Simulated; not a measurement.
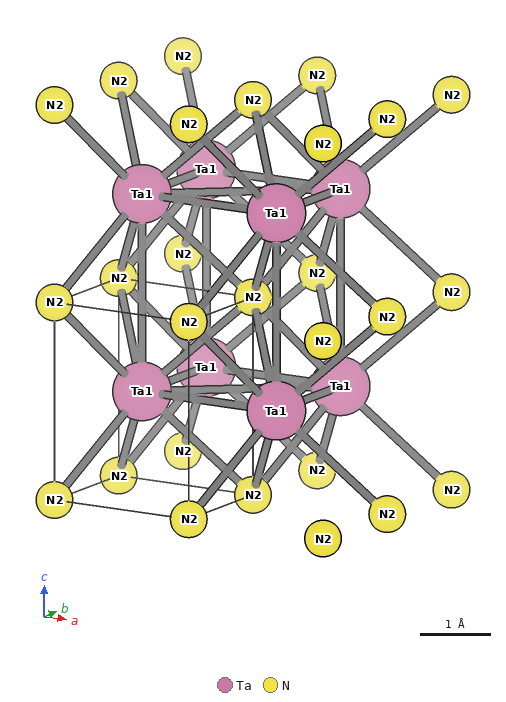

Fig. 1: The input geometry (ball-and-stick view of the cell of the calculation, repeated 2 × 2 × 2, seen slightly off an axis; atoms are numbered from 1 in the order of the input). Near neighbours in the crystal (not all of them lie inside the picture): Ta has 6 N at 2.21 Å and 8 Ta at 2.86 to 2.91 Å; N has 6 Ta at 2.21 Å.

**TaN: single-point calculation**

System: TaN (2 atoms in the cell).
Method: DFT, PBEsol, plane waves, PAW, no spin polarisation.

The structure derives from an entry of the Crystallography Open Database. Figures and captions count atoms from 1; the log counts them from 0 in places.

## Log
```
Engine: dft, aarch64-unknown-linux-gnu
Pseudopotentials: kind: paw
Pseudopotential: Ta, paw, valence charge 13, recommended cutoff 420 eV (normal), Ta.paw
Pseudopotential: N, paw, valence charge 5, recommended cutoff 420 eV (normal), N.paw
Functional definition: PBEsol
  exchange = pbesol_x
  correlation = pbesol_c
Crystal: 2 atoms, lattice volume = 20.973 Å³
Basis set: ecut = 420 eV, 405 PW (Γ), exchange–correlation on 40×40×40 points (8 copies of the dense FFT grid, shifted against one another)
Bands: 13, of which v1, the nominal top of the filled ones, is band 9 counted from 1 (8 counted from 0)
Symmetry: 12 space group operations
Space group: P-6m2 (ITA 187), of the structure as read, at distance tolerance 2.8e-5 Å
k-points: 296 of 4536 (time reversal used)
Non-local potential: Ta, projectors of the file, l = 0: 3, l = 1: 2, l = 2: 2, l = 3: 1
Non-local potential: N, projectors of the file, l = 0: 2, l = 1: 2, l = 2: 1
PAW form: soft (Blöchl's): semilocal exchange-correlation on the pseudo side does not see the compensation charge
PAW frozen core: Ta, regenerated for the run's functional, and the local potential with it (the file was generated under x = pbe(κ = 0.804, μ = 0.2195149727645171), c = pbe(β = 0.06672455060314922))
PAW frozen core: N, regenerated for the run's functional, and the local potential with it (the file was generated under x = pbe(κ = 0.804, μ = 0.2195149727645171), c = pbe(β = 0.06672455060314922))
PAW one-centre angular grid: Ta, 590 points (default); XC on 64 Gauss nodes
PAW one-centre angular grid: N, 110 points (default); XC on 64 Gauss nodes
Initial density: superposition of atomic densities (neutral atoms: chi_scale 0, normalization atom), corrected by the library's trained network
Initial wavefunctions: pseudopotential atomic-orbital guess
Functional: x = pbesol(κ = 0.804, μ = 0.12345679012345678), c = pbesol(β = 0.046)
SCF iter   1: F=—  HF=-10187.653188 eV  |F-HF|=—  |Δ(HF+E_count)|=         —  Δρ=1.79e-2  dr2=6.45e-2  ethr=1.77e-3  ⟨swp⟩=5.6  Hψ=19198  notcnv=0
SCF iter   2: F=—  HF=-10187.639856 eV  |F-HF|=—  |Δ(HF+E_count)|=   1.33e-2  Δρ=4.99e-3  dr2=2.76e-3  ethr=3.58e-4  ⟨swp⟩=2.0  Hψ=6793  notcnv=0
SCF iter   3: F=—  HF=-10187.639806 eV  |F-HF|=—  |Δ(HF+E_count)|=   5.06e-5  Δρ=2.50e-3  dr2=6.70e-4  ethr=1.53e-5  ⟨swp⟩=1.0  Hψ=3856  notcnv=0
SCF iter   4: F=—  HF=-10187.639747 eV  |F-HF|=—  |Δ(HF+E_count)|=   5.92e-5  Δρ=2.99e-4  dr2=1.46e-5  ethr=3.72e-6  ⟨swp⟩=1.0  Hψ=3885  notcnv=0
SCF iter   5: F=—  HF=-10187.639759 eV  |F-HF|=—  |Δ(HF+E_count)|=   1.19e-5  Δρ=4.10e-5  dr2=1.95e-7  ethr=8.13e-8  ⟨swp⟩=2.5  Hψ=5024  notcnv=0
SCF iter   6: F=-10187.639759 eV  HF=-10187.639759 eV  |F-HF|=3.43e-9  |Δ(HF+E_count)|=   6.95e-8  Δρ=1.06e-5  dr2=2.24e-8  ethr=5.56e-10  ⟨swp⟩=5.3  Hψ=16330  notcnv=0
SCF 1 converged in 6 iterations: F = -10187.639759 eV  dr2 = 2.24e-8
  greatest PAW one-centre occupation: 1.000 electrons in one spin orbital (limit 2), on the Ta atom at site 0 (counted from 0), in its partial waves of l = 0
```

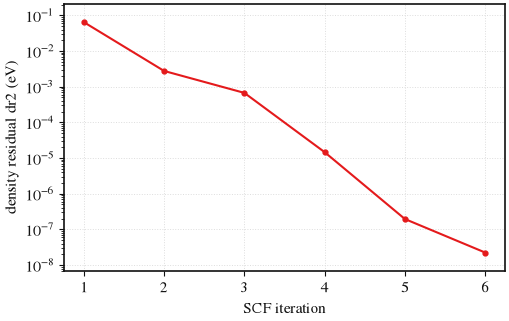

Fig. 2: Convergence of the self-consistent field: density residual dr2 against the SCF iteration. The residual falls at every step.

```
SCF converged after 6 iterations
Free energy (F): -10187.639759 eV
Harris-Foulkes:  -10187.639759 eV  (|F-HF|=3.43e-9)
Internal energy: -10187.639511 eV  (E = F + TS)
E sigma→0 (E₀):  -10187.639635 eV
Entropy (-TS):   -0.000247 eV (-0.124 meV/atom)
Fermi energy:    20.663133 eV
--- Per-component energies (eV) ---
  E_band       = -43.988450
  E_kinetic    = 501.058163
  E_local      = -586.455834  (includes V_loc(G=0)·N_el)
  E_nonlocal   = 62.920495
  E_hartree    = 198.184677
  E_xc         = -278.568326
  E_vxc        = -282.530371  (∫ρ·V_xc dr)
  E_paw        = -8395.675889  (= ΣΔE_a)
  E_vpaw       = -135.348886  (= ΣTr[D̂ρ^β])
  E_aug_tail   = 0.000193  (compensation charges beyond the density's cutoff)
  E_ewald      = -1689.344737
  E_core_change = 0.241745  (= ΣΔE_core)
  E_smearing   = -0.000247  (= −TS)
  E_closure    = 0.000000  (closes the sum)
  Σ components = -10187.639759   (vs F -10187.639759, Δ=0.00e0)
--- Forces (eV/Å), atoms counted from 1 ---
  atom   1  Ta    -0.00000000     0.00000000     0.00000000
  atom   2  N     -0.00000000     0.00000000     0.00000000
  max |Σ_I F_I| component: 2.59e-16 eV/Å
--- Stress (GPa, compression-positive) ---
        4.990687       0.000000      -0.000000
        0.000000       4.990687       0.000000
       -0.000000       0.000000       4.993059
  P = ⅓ Tr σ = 4.9915 GPa (49.915 kbar)
--- Band table (eV; the first three rows and the last of 296) ---
  k-point 0: bands = ["-47.6196", "-13.9700", "-13.6883", "-13.6883", "2.7716", "16.0105", "16.0105", "16.3396", "17.7299", "23.1050", "24.3954", "24.3954", "24.8335"]
  k-point 1: bands = ["-47.6167", "-14.0251", "-13.6839", "-13.6839", "2.8844", "15.9488", "16.0543", "16.0543", "18.0574", "23.2892", "23.6435", "23.6435", "25.3902"]
  k-point 2: bands = ["-47.6088", "-14.1765", "-13.6716", "-13.6716", "3.2070", "15.1100", "16.1782", "16.1782", "18.7830", "22.6947", "22.6947", "23.7769", "25.7467"]
  k-point 295: bands = ["-47.4665", "-14.6543", "-14.3747", "-14.2932", "4.8692", "12.2012", "14.0196", "16.7756", "20.3457", "25.3942", "25.9426", "27.6686", "28.5138"]
```

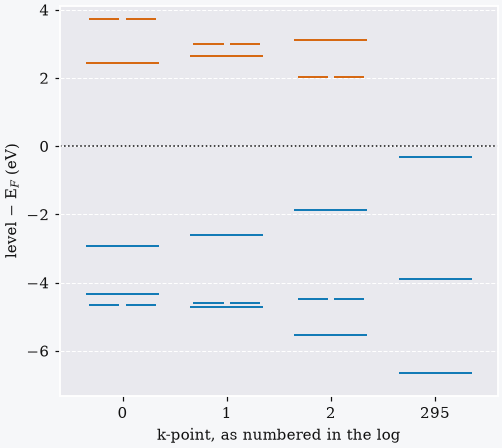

Fig. 3: Kohn–Sham levels near the Fermi level (dotted) at the few k-points that the log prints; levels within 0.02 eV of each other stand side by side. The system is metallic on the full mesh.

This output came from the following input.

## Input file
```yaml
crystal:
  lattice:
    - [2.9101227962, 0.0, 0.0]
    - [-1.4550613981, 2.5202402696, 0.0]
    - [0.0, 0.0, 2.8595806101]
  atoms:
    - { symbol: Ta, position: [0.3333333333, 0.6666666667, 0.5] }
    - { symbol: "N", position: [0.0, 0.0, 0.0] }
basis:
  ecutwfc: 420
kpoints:
  mp_grid: { grid: [18, 18, 14] }
hamiltonian:
  xc: pbesol
scf:
  occupations: { method: gaussian, width: 0.1 }
  mixing: { preconditioner: kerker }
output:
  forces: true
  eigenvalues: true
  stress: true
```

Launched with:
```bash
dft run input.yaml --threads 1 --pin off --max-ram 2560MiB --backend cpu --events-out ev --progress --plain --runs-dir out
```

## Key numbers

- outcome: converged
- space group (tolerance 0.01 Å): P-6m2 (187)
- electrons treated: 18
- free energy: −10187.6398 eV
- Fermi energy: 20.663 eV
- gap on the k-point mesh: none (metallic)
- pressure: 4.99 GPa
- largest force (length of the vector): under 0.001 eV/Å
- hardware: 1 thread of Arm Neoverse V2, 24 GiB of memory available, shared host
- wall time: 5.5 s
- peak memory: 0.36 GiB

## Remarks

Settings chosen away from the usual ones: scf.mixing.preconditioner set to kerker. Spin–orbit coupling is left out, which matters for Ta.
